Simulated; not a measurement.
# ScGa₃: electrical resistivity against temperature

ScGa₃ in the cubic space group Pm3̄m; a = 4.053 Å. Computed with PBEsol: phonons by linear response on 3 × 3 × 3 wavevectors and couplings interpolated to a 20 × 20 × 20 mesh, at the computed lattice constants.

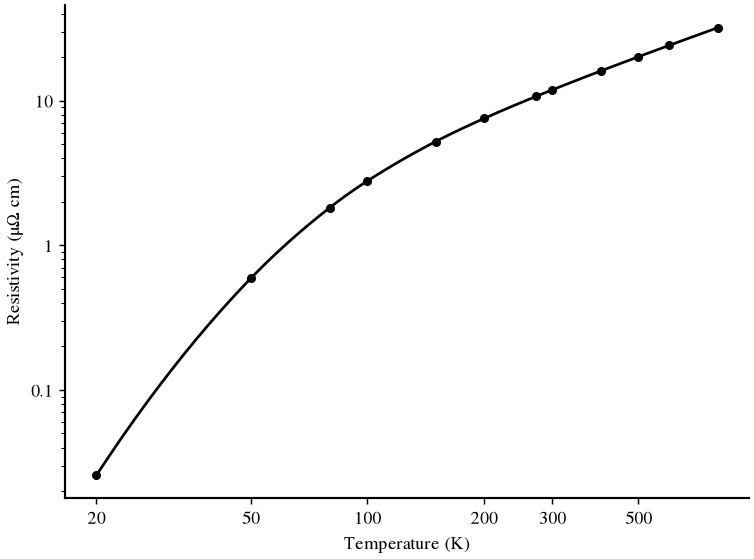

At 300 K scattering by phonons gives 11.9 μΩ cm. Above room temperature the resistivity rises as T to the power 1.01, in proportion to T, as the number of phonons does. Between the two finest meshes of electron states the value at 300 K still changes by 9 %. Impurities, defects and surfaces, which add to the resistivity of a real sample, are left out.

The run (DFPT phonons and electron-phonon coupling, PBEsol, ScGa3, 4 atoms, k-mesh 12×12×12, cutoff 420 eV, q-mesh 3×3×3, dense mesh 20×20×20) took 47 s on 1 × NVIDIA GB200 (shared by up to 2 runs) with 16 threads of Arm Neoverse V2, shared host.
